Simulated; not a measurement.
# Structure of ZnCdSe₂

ZnCdSe₂, trigonal, space group R3m (No. 160), with a = 4.130 Å and c = 20.428 Å. The picture shows the structure after relaxing cell and atoms with PBEsol.

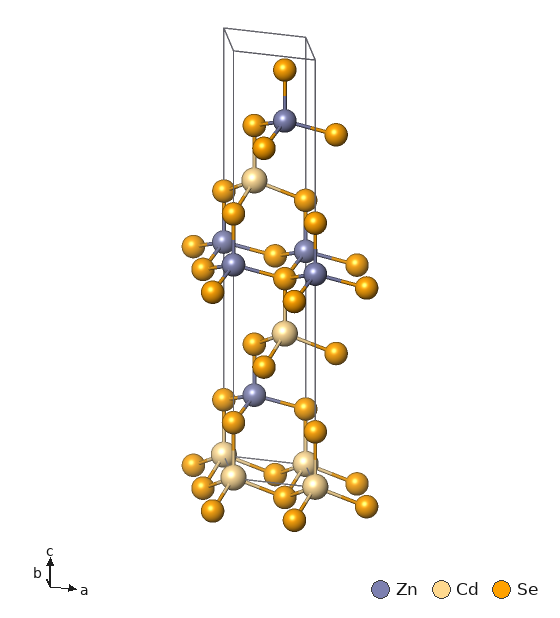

The frame is the conventional cell. Atoms beyond the cell are drawn where they complete the neighbours of those inside.

**By how many Se atoms is Zn surrounded, and in which shape?** Four Se, at the corners of a tetrahedron, 2.43–2.49 Å away.

**By how many Se atoms is Cd surrounded, and in which shape?** Four Se, at the corners of a tetrahedron, 2.59–2.62 Å away.

Whether ZnCdSe₂ takes this structure at room conditions isn't tested here.

Run time: 3.1 min on 2 threads of Intel Xeon Platinum 8259CL at 2.50GHz (Skylake/Cascade Lake), shared host (cell relaxation, PBEsol, ZnCdSe2, 4 atoms, k-mesh 12×12×12, cutoff 420 eV).
